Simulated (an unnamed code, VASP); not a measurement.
## BN (Qingsongite) in two plane-wave programs

One calculation is typed for both programs; each brings its own data sets and cutoff. How far apart do they land?

Calculated with the unnamed code; plane waves, with VASP 6.6.1 beside it; relaxation of cell and atoms at RPBE.

### 1. The starting structure

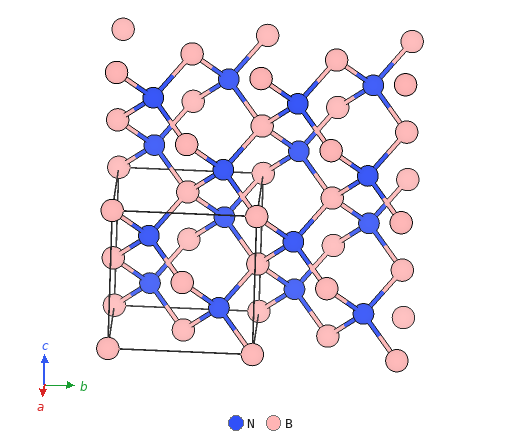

Start, viewed slightly off an axis; nitrogen blue, boron pink. 1×2×2 cells are drawn. This picture shows the conventional cell, with its axes. Bonds to atoms that aren't drawn are left out. Some periodic images of atoms are drawn too.

As a file:

```cif
data_structure
_symmetry_space_group_name_H-M 'P 1'
_symmetry_Int_Tables_number 1
_cell_length_a 2.5815
_cell_length_b 2.5815
_cell_length_c 2.5815
_cell_angle_alpha 60.000
_cell_angle_beta 60.000
_cell_angle_gamma 60.000
_cell_volume 12.16
loop_
_atom_site_label
_atom_site_type_symbol
_atom_site_fract_x
_atom_site_fract_y
_atom_site_fract_z
_atom_site_occupancy
N1 N 0.75000 0.75000 0.75000 1
B2 B 0.00000 0.00000 0.00000 1
```

### 2. VASP: relaxation of cell and atoms, RPBE

The relaxed volume is the usual yardstick between codes: its relative difference is about their pressure difference at one cell divided by the bulk modulus.

Lines of VASP's logs that name or quote its potential files are left out.

The input, INCAR:

```
SYSTEM = BN
PREC = Accurate
ENCUT = 520
EDIFF = 1E-06
NELM = 100
ISMEAR = 0
SIGMA = 0.03
LREAL = .FALSE.
ALGO = Normal
GGA = RP
NBANDS = 10
LORBIT = 11
LWAVE = .FALSE.
LCHARG = .FALSE.
KPAR = 8
IBRION = 2
NSW = 50
ISIF = 3
EDIFFG = -0.006
```

The input, POSCAR:

```
BN
1.0
    0.0000000000      1.8253972035      1.8253972035
    1.8253972035      0.0000000000      1.8253972035
    1.8253972035      1.8253972035      0.0000000000
N B
1 1
Direct
    0.7500000000      0.7500000000      0.7500000000
    0.0000000000      0.0000000000      0.0000000000
```

The input, KPOINTS:

```
Automatic mesh
0
Gamma
10 10 10
0 0 0
```

Potentials, in the order of the species: N and B (PBE family, release 64).

Started as:

```bash
mpirun -np 8 vasp_std
```

Numbers of over 12 decimals in the logs are rounded to 6 here.

Log:

```text
[banner, memory and clock lines left out]
running    8 mpi-ranks, on    1 nodes
 distrk:  each k-point on    1 cores,    8 groups
 distr:  one band on    1 cores,    1 groups

 POSCAR found type information on POSCAR N B
 POSCAR found :  2 types and       2 ions
|                                                                             |
|           W    W    AA    RRRRR   N    N  II  N    N   GGGG   !!!           |
|           W    W   A  A   R    R  NN   N  II  NN   N  G    G  !!!           |
|           W    W  A    A  R    R  N N  N  II  N N  N  G       !!!           |
|           W WW W  AAAAAA  RRRRR   N  N N  II  N  N N  G  GGG   !            |
|           WW  WW  A    A  R   R   N   NN  II  N   NN  G    G                |
|           W    W  A    A  R    R  N    N  II  N    N   GGGG   !!!           |
|                                                                             |
|     For optimal performance we recommend to set                             |
|       NCORE = 2 up to number-of-cores-per-socket                            |
|     NCORE specifies how many cores store one orbital (NPAR=cpu/NCORE).      |
|     This setting can greatly improve the performance of VASP for DFT.       |
|     The default, NCORE=1 might be grossly inefficient on modern             |
|     multi-core architectures or massively parallel machines. Do your        |
|     Unfortunately you need to use the default for GW and RPA                |
|     calculations (for HF NCORE is supported but not extensively tested      |
|     yet).                                                                   |
|                                                                             |

|                                                                             |
|               ----> ADVICE to this user running VASP <----                  |
|                                                                             |
|     You enforced a specific xc type in the INCAR file but a different       |
|     [... a line on the potential file left out ...]
|     I HOPE YOU KNOW WHAT YOU ARE DOING!                                     |
|                                                                             |

 LDA part: xc-table for (Slater+PW92), standard interpolation
 POSCAR, INCAR and KPOINTS ok, starting setup
 FFT: planning ... GRIDC
 FFT: planning ... GRID_SOFT
 FFT: planning ... GRID
 WAVECAR not read
 entering main loop
       N       E                     dE             d eps       ncg     rms          rms(c)
DAV:   1     0.106551336352E+02    0.10655E+02   -0.50305E+03   964   0.797E+02
DAV:   2    -0.169998864568E+02   -0.27655E+02   -0.26223E+02  1174   0.168E+02
DAV:   3    -0.174892366257E+02   -0.48935E+00   -0.48838E+00  1102   0.197E+01
DAV:   4    -0.174899536402E+02   -0.71701E-03   -0.71700E-03  1040   0.794E-01
DAV:   5    -0.174899543504E+02   -0.71026E-06   -0.71026E-06  1060   0.257E-02    0.658E+00
DAV:   6    -0.166810709450E+02    0.80888E+00   -0.29687E+00  1014   0.106E+01    0.324E+00
DAV:   7    -0.166321384118E+02    0.48933E-01   -0.92313E-02  1006   0.269E+00    0.192E+00
DAV:   8    -0.166263783210E+02    0.57601E-02   -0.34403E-02  1042   0.150E+00    0.155E-01
DAV:   9    -0.166267075026E+02   -0.32918E-03   -0.10649E-03  1006   0.270E-01    0.737E-02
DAV:  10    -0.166268928257E+02   -0.18532E-03   -0.23547E-04   992   0.137E-01    0.155E-02
DAV:  11    -0.166269042768E+02   -0.11451E-04   -0.20565E-05  1100   0.409E-02    0.119E-02
DAV:  12    -0.166269045655E+02   -0.28875E-06   -0.24037E-06   764   0.116E-02
   1 F= -.16626905E+02 E0= -.16626905E+02  d E =-.166269E+02
 curvature:   0.00 expect dE= 0.000E+00 dE for cont linesearch  0.000E+00
 trial: gam= 0.00000 g(F)=  0.143E-47 g(S)=  0.148E-02 ort = 0.000E+00 (trialstep = 0.100E+01)
 search vector abs. value=  0.148E-02
 bond charge predicted
       N       E                     dE             d eps       ncg     rms          rms(c)
DAV:   1    -0.166286883358E+02   -0.17841E-02   -0.51649E-02   998   0.195E+00    0.305E-01
DAV:   2    -0.166270355156E+02    0.16528E-02   -0.69149E-03  1050   0.562E-01    0.851E-02
DAV:   3    -0.166269647941E+02    0.70721E-04   -0.23404E-04   988   0.135E-01    0.342E-02
DAV:   4    -0.166269435481E+02    0.21246E-04   -0.29347E-05  1040   0.437E-02    0.101E-02
DAV:   5    -0.166269435777E+02   -0.29561E-07   -0.17438E-06   592   0.998E-03
   2 F= -.16626944E+02 E0= -.16626944E+02  d E =-.390121E-04
 trial-energy change:   -0.000039  1 .order   -0.000020   -0.001480    0.001440
 step:   0.5165(harm=  0.5070)  dis= 0.00000  next Energy=   -16.627289 (dE=-0.385E-03)
 bond charge predicted
       N       E                     dE             d eps       ncg     rms          rms(c)
DAV:   1    -0.166277046253E+02   -0.76108E-03   -0.12016E-02  1000   0.941E-01    0.148E-01
DAV:   2    -0.166273145317E+02    0.39009E-03   -0.16356E-03  1042   0.272E-01    0.410E-02
DAV:   3    -0.166272970676E+02    0.17464E-04   -0.53909E-05   988   0.649E-02    0.165E-02
DAV:   4    -0.166272909885E+02    0.60791E-05   -0.68792E-06  1036   0.211E-02    0.484E-03
DAV:   5    -0.166272906561E+02    0.33243E-06   -0.40573E-07   482   0.481E-03
   3 F= -.16627291E+02 E0= -.16627291E+02  d E =-.386091E-03
 curvature:  -0.25 expect dE=-0.129E-07 dE for cont linesearch -0.129E-07
 trial: gam= 0.00000 g(F)=  0.138E-47 g(S)=  0.509E-07 ort =-0.868E-05 (trialstep = 0.903E+00)
 search vector abs. value=  0.510E-07
 reached required accuracy - stopping structural energy minimisation
```

OUTCAR, selected parts (step 2):

```text
ion  position               nearest neighbor table
   1  0.750  0.750  0.750-   2 1.58   2 1.58   2 1.58   2 1.58
   2  0.000  0.000  0.000-   1 1.58   1 1.58   1 1.58   1 1.58

  LATTYP: Found a face centered cubic cell.
 ALAT       =     3.6507944070

 Subroutine GETGRP returns: Found 24 space group operations
 (whereof 24 operations were pure point group operations)

The static configuration has the point symmetry T_d .

 Found     47 irreducible k-points:

   k-points           NKPTS =     47   k-points in BZ     NKDIM =     47   number of bands    NBANDS=     10

   dimension x,y,z NGX =    20 NGY =   20 NGZ =   20
   dimension x,y,z NGXF=    40 NGYF=   40 NGZF=   40

   ENCUT  =  520.0 eV  38.22 Ry    6.18 a.u.   4.80  4.80  4.80*2*pi/ulx,y,z

   NELECT =       8.0000    total number of electrons

 k-points in reciprocal lattice and weights: Automatic mesh
   0.00000000  0.00000000  0.00000000       0.001
   0.10000000  0.00000000  0.00000000       0.008
   0.20000000  0.00000000  0.00000000       0.008
   0.30000000  0.00000000  0.00000000       0.008
   0.40000000  0.00000000  0.00000000       0.008
   0.50000000  0.00000000  0.00000000       0.004
   0.10000000  0.10000000  0.00000000       0.006
   0.20000000  0.10000000  0.00000000       0.024
   0.30000000  0.10000000  0.00000000       0.024
[...]
-0.30000000  0.40000000  0.20000000       0.024
  -0.30000000  0.50000000  0.20000000       0.012

 average (electrostatic) potential at core
       1 -60.7359       2 -24.8968

 E-fermi :   7.4431

 k-point     1 :       0.0000    0.0000    0.0000
  band No.  band energies     occupation
      1     -12.8025      2.00000
      2       7.2228      2.00000
      3       7.2228      2.00000
      4       7.2228      2.00000
      5      15.9827      0.00000
      6      15.9827      0.00000
      7      15.9827      0.00000
      8      17.1760      0.00000
      9      31.6612      0.00000
    ...

 k-point     2 :       0.1000    0.0000    0.0000
  band No.  band energies     occupation
      1     -12.5644      2.00000
      2       5.9674      2.00000
      3       6.9759      2.00000
      4       6.9759      2.00000
      5      16.1976      0.00000
      6      16.3572      0.00000
      7      16.3572      0.00000
      8      18.0132      0.00000
      9      31.4506      0.00000
    ...

 k-point     3 :       0.2000    0.0000    0.0000
  band No.  band energies     occupation
      1     -11.8641      2.00000
      2       3.2915      2.00000
      3       6.4196      2.00000
      4       6.4196      2.00000
      5      16.4898      0.00000
      6      17.1356      0.00000
      7      17.1356      0.00000
      8      19.7337      0.00000
      9      30.6879      0.00000
    ...

  Total        0.0008390      0.0008390      0.0008390     -0.0000000     -0.0000000     -0.0000000
  in kB        0.1110995      0.1110995      0.1110995     -0.0000000     -0.0000000     -0.0000000
  external PRESSURE =       0.1110995 kB  Pullay stress =       0.0000000 kB

  energy-cutoff  :      520.00
  volume of cell :       12.10
      direct lattice vectors                 reciprocal lattice vectors
     0.000000000  1.822144257  1.822144257    -0.274401984  0.274401984  0.274401984
     1.822144257 -0.000000000  1.822144257     0.274401984 -0.274401984  0.274401984
     1.822144257  1.822144257  0.000000000     0.274401984  0.274401984 -0.274401984

 POSITION                                       TOTAL-FORCE (eV/Angst)
 -----------------------------------------------------------------------------------
      2.73322      2.73322      2.73322        -0.000000     -0.000000     -0.000000
      0.00000      0.00000      0.00000         0.000000      0.000000      0.000000
 -----------------------------------------------------------------------------------
    total drift:                               -0.000000     -0.000000     -0.000000

  FREE ENERGIE OF THE ION-ELECTRON SYSTEM (eV)
  ---------------------------------------------------
  free  energy   TOTEN  =       -16.6272906561 eV

  energy  without entropy=      -16.6272906561  energy(sigma->0) =      -16.62729066

 reached required accuracy - stopping structural energy minimisation

 total charge
# of ion       s       p       d       tot
------------------------------------------
    1        1.217   2.742   0.000   3.960
    2        0.675   1.325   0.000   2.001
--------------------------------------------------
tot          1.892   4.068   0.000   5.960

[... 3 further parts left out ...]
```

### 3. The unnamed code: relaxation of cell and atoms, RPBE

The unnamed code runs on its default PAW (the set named soft_2) files.

The same cell, functional, mesh and smearing now go to the unnamed code, which takes its cutoff from its data sets.

The input, input.yaml:

```yaml
crystal:
  lattice:
    - [0.0, 1.8253972035, 1.8253972035]
    - [1.8253972035, 0.0, 1.8253972035]
    - [1.8253972035, 1.8253972035, 0.0]
  atoms:
    - { symbol: "N", position: [0.75, 0.75, 0.75] }
    - { symbol: B, position: [0.0, 0.0, 0.0] }
hamiltonian:
  xc: rpbe
  pseudopotentials: { kind: paw }
kpoints:
  mp_grid: { grid: [10, 10, 10] }
scf:
  occupations: { method: gaussian, width: 0.03 }
relax:
  f_tol: 0.01
  max_steps: 60
  cell: { stress_tol: 0.05 }
output:
  forces: true
  stress: true
```

Started as:

```bash
dft run input.yaml --threads 4 --pin off --max-ram 9216MiB --backend cpu --events-out ev --progress --plain --runs-dir out
```

Log:

```text
Engine: dft, aarch64-unknown-linux-gnu
Pseudopotentials: kind: paw
Pseudopotential: N, paw, valence charge 5, recommended cutoff 420 eV (normal), N.paw
Pseudopotential: B, paw, valence charge 3, recommended cutoff 420 eV (normal), B.paw
Functional definition: RPBE
  parameter kappa = 0.804
  parameter beta = 0.066725
  exchange = rpbe_x(kappa = kappa, mu = beta*pi^2/3)
  correlation = pbe_c(beta = beta)
Crystal: 2 atoms, lattice volume = 12.165 Å³
Basis set: ecut = 420 eV, 259 PW (Γ), exchange–correlation on 36×36×36 points (8 copies of the dense FFT grid, shifted against one another)
Bands: 8, of which v1, the nominal top of the filled ones, is band 4 counted from 1 (3 counted from 0)
Symmetry: 24 space group operations
Space group: F-43m (ITA 216), of the structure as read, at distance tolerance 2.3e-5 Å
k-points: 47 of 1000 (time reversal used)
Non-local potential: N, projectors of the file, l = 0: 2, l = 1: 2, l = 2: 1
Non-local potential: B, projectors of the file, l = 0: 2, l = 1: 2, l = 2: 1
PAW form: soft (Blöchl's): semilocal exchange-correlation on the pseudo side does not see the compensation charge
PAW frozen core: N, regenerated for the run's functional, and the local potential with it (the file was generated under x = pbe(κ = 0.804, μ = 0.219515), c = pbe(β = 0.066725))
PAW frozen core: B, regenerated for the run's functional, and the local potential with it (the file was generated under x = pbe(κ = 0.804, μ = 0.219515), c = pbe(β = 0.066725))
PAW one-centre angular grid: N, 110 points (default); XC on 64 Gauss nodes
PAW one-centre angular grid: B, 110 points (default); XC on 64 Gauss nodes
Initial density: superposition of atomic densities (neutral atoms: chi_scale 0, normalization atom), corrected by the library's trained network
Initial wavefunctions: pseudopotential atomic-orbital guess
Functional: x = rpbe, c = pbe(β = 0.066725)
SCF iter   1: F=—  HF=-544.771712 eV  |F-HF|=—  |Δ(HF+E_count)|=         —  Δρ=4.06e-3  dr2=1.13e-3  ethr=1.77e-3  ⟨swp⟩=4.6  Hψ=2413  notcnv=0
preconditioner: auto → none  [insulator: Δε(μ)=4.480 eV  Ē_g=19.678 eV  σ=0.030 eV  W_gap=1.00  n_scr=0 (ndim 8)  ℏωp=30.1 eV  f_vac=0.000  D(μ)=0.00/eV (n_scr^D=0)  ε∞_Penn≈3.3]
SCF iter   2: F=—  HF=-544.771740 eV  |F-HF|=—  |Δ(HF+E_count)|=   2.72e-5  Δρ=2.14e-3  dr2=1.67e-4  ethr=1.42e-5  ⟨swp⟩=1.4  Hψ=795  notcnv=0
SCF iter   3: F=—  HF=-544.771795 eV  |F-HF|=—  |Δ(HF+E_count)|=   5.58e-5  Δρ=7.88e-4  dr2=3.63e-5  ethr=2.09e-6  ⟨swp⟩=2.0  Hψ=523  notcnv=0
SCF iter   4: F=—  HF=-544.771817 eV  |F-HF|=—  |Δ(HF+E_count)|=   2.17e-5  Δρ=5.41e-5  dr2=2.64e-7  ethr=4.53e-7  ⟨swp⟩=2.4  Hψ=561  notcnv=0
iter 5 did not close the SCF: its close was put off for the readings that it lacked (scf_convergence_deferred on its scf_iter line)
SCF iter   5: F=-544.771817 eV  HF=-544.771817 eV  |F-HF|=1.66e-8  |Δ(HF+E_count)|=   3.38e-7  Δρ=9.58e-6  dr2=5.47e-9  ethr=3.30e-9  ⟨swp⟩=2.3  Hψ=543  notcnv=0
SCF iter   6: F=-544.771817 eV  HF=-544.771817 eV  |F-HF|=6.33e-11  |Δ(HF+E_count)|=   1.96e-8  Δρ=1.04e-6  dr2=3.92e-11  ethr=6.83e-11  ⟨swp⟩=1.4  Hψ=1149  notcnv=0
SCF 1 converged in 6 iterations: F = -544.771817 eV  dr2 = 3.92e-11
  greatest PAW one-centre occupation: 0.788 electrons in one spin orbital (limit 2), on the N atom at site 0 (counted from 0), in its partial waves of l = 0
relax step   1: F+E_penalty+E_count = -544.77181746 eV  Δ(F+E_penalty+E_count) = +0.000e0 eV  max|allowed force component| = 3.654e-16 eV/Å  Δτ_max = 0.0000 Å  P = -2.037 GPa  Ω = 12.165 Å³  (6 SCF iters, dr2 threshold 1.00e-7 eV, accepted)
[...]
relax step   2: F+E_penalty+E_count = -544.77240864 eV  Δ(F+E_penalty+E_count) = -5.912e-4 eV  max|allowed force component| = 9.252e-17 eV/Å  Δτ_max = 0.0000 Å  P = -0.846 GPa  Ω = 12.125 Å³  energy of the carried Pulay correction = +2.323e-4 eV  (4 SCF iters, dr2 threshold 2.00e-7 eV, accepted)
[...]
relax step   3: F+E_penalty+E_count = -544.77264741 eV  Δ(F+E_penalty+E_count) = -2.388e-4 eV  max|allowed force component| = 6.216e-17 eV/Å  Δτ_max = 0.0000 Å  P = +0.004 GPa  Ω = 12.097 Å³  energy of the carried Pulay correction = +3.968e-4 eV  (4 SCF iters, dr2 threshold 2.00e-7 eV, accepted)
[...]
relax step   4: F+E_penalty+E_count = -544.77237058 eV  Δ(F+E_penalty+E_count) = +2.768e-4 eV  max|allowed force component| = 7.257e-17 eV/Å  Δτ_max = 0.0000 Å  P = -0.046 GPa  Ω = 12.097 Å³  stress off target by 4.59e-2 GPa  SCF on the basis re-selected at this cell (its energy is not comparable with the rows above)  (5 SCF iters)
basis re-selected at this cell: Δ(F+E_penalty+E_count) = +2.768e-4 eV, ΔP = -0.050 GPa vs the last step (what re-selecting the basis moved, of the pressure what is left beyond the Pulay correction that the steps carried, after the strain that the cell walked since its last selection, with what the two solves' SCF thresholds leave and, on support functions, any second-order correction that the steps lacked; it is no m [...]
SCF converged after 5 iterations
Free energy (F): -544.772371 eV
Harris-Foulkes:  -544.772371 eV  (|F-HF|=1.14e-13)
Internal energy: -544.772371 eV  (E = F + TS)
E sigma→0 (E₀):  -544.772371 eV
Fermi energy:    13.153094 eV
--- Per-component energies (eV) ---
  E_band       = 25.065958
  E_kinetic    = 184.263511
  E_local      = -176.666864  (includes V_loc(G=0)·N_el)
  E_nonlocal   = 55.327491
  E_hartree    = 49.782507
  E_xc         = -93.345351
  E_vxc        = -115.940630  (∫ρ·V_xc dr)
  E_paw        = -208.570861  (= ΣΔE_a)
  E_vpaw       = -21.482660  (= ΣTr[D̂ρ^β])
  E_aug_tail   = 0.000101  (compensation charges beyond the density's cutoff)
  E_ewald      = -355.534039
  E_core_change = -0.028866  (= ΣΔE_core)
  E_smearing   = -0.000000  (= −TS)
  E_closure    = 0.000000  (closes the sum)
  Σ components = -544.772371   (vs F -544.772371, Δ=0.00e0)
--- Forces (eV/Å), atoms counted from 1 ---
  atom   1  N      0.00000000     0.00000000     0.00000000
  atom   2  B     -0.00000000    -0.00000000     0.00000000
  max |Σ_I F_I| component: 1.51e-16 eV/Å
--- Stress (GPa, compression-positive) ---
       -0.045851      -0.000000      -0.000000
       -0.000000      -0.045851       0.000000
       -0.000000       0.000000      -0.045851
  P = ⅓ Tr σ = -0.0459 GPa (-0.459 kbar)
--- Relaxed structure (3 steps of the walk, 3 accepted, 1 SCFs on fresh bases) ---
  F+E_penalty+E_count = -544.77237058 eV   max|allowed force component| = 7.257e-17 eV/Å   (the final SCF, on the basis selected at the relaxed cell)
  cell:  # Å, volume = 12.0968 Å³
    - [0, 1.821992, 1.821992]
    - [1.821992, 0, 1.821992]
    - [1.821992, 1.821992, 0]
  atoms:
    - { symbol: N, position: [0.75, 0.75, 0.75] }
    - { symbol: B, position: [0, 0, 0] }
```

The job ended after 1.6 s (4 threads of Arm Neoverse N1, shared host; peak memory 0.25 GiB).

### 4. Differences

Known differences besides the PAW data sets themselves: both relaxations stop at a tolerance, which leaves soft axes loose, and VASP keeps its plane-wave basis; the cutoff is 420 eV in the unnamed code and 520 eV in VASP; the unnamed code makes its cores anew for this functional, VASP keeps those of its PBE data sets; VASP leaves aspherical gradient terms in its spheres out (LASPH is not set), the unnamed code keeps them; the unnamed code adds a Pulay correction to the stress that steers its cell, VASP none. Total energies have different zeros and are not compared.

Both answers:

| quantity | unnamed code | VASP | difference |
| --- | --- | --- | --- |
| volume (Å³) | 12.10 | 12.10 | -0.03 % |
| edge a after relaxation, in the typed setting (Å) | 2.577 | 2.577 | -0.01 % |

The walks stopped with -0.05 GPa left in the unnamed code and 0.01 GPa in VASP; each walk ends within a tolerance, so the volume difference is uncertain by about these residues over the bulk modulus, most in soft cells.

### 5. Results

| Quantity | Value |
| --- | --- |
| difference in volume (relaxation of cell and atoms, RPBE) | -0.025 % |

**Reading.** The difference in volume is -0.025 % (relaxation of cell and atoms, RPBE), within the 1.2 % picked in this series as the mark of a large difference, as far as the stopping tolerances let one tell. Differences of this kind measure data sets and numerical settings, not the functional's error against experiment.

[Lines on the potential files, build, host, timing and source positions are cut from VASP's logs without a mark.]

[Logs are printed without paths, hosts, clocks, repeated set-up lines and the standing remarks that a program may print on its own settings, such as how far it seeks lower states.]

[Hosts, paths, dates, database ids (printed as entryN), source tags and the programs' standing remarks are cut or masked in the printed files.]
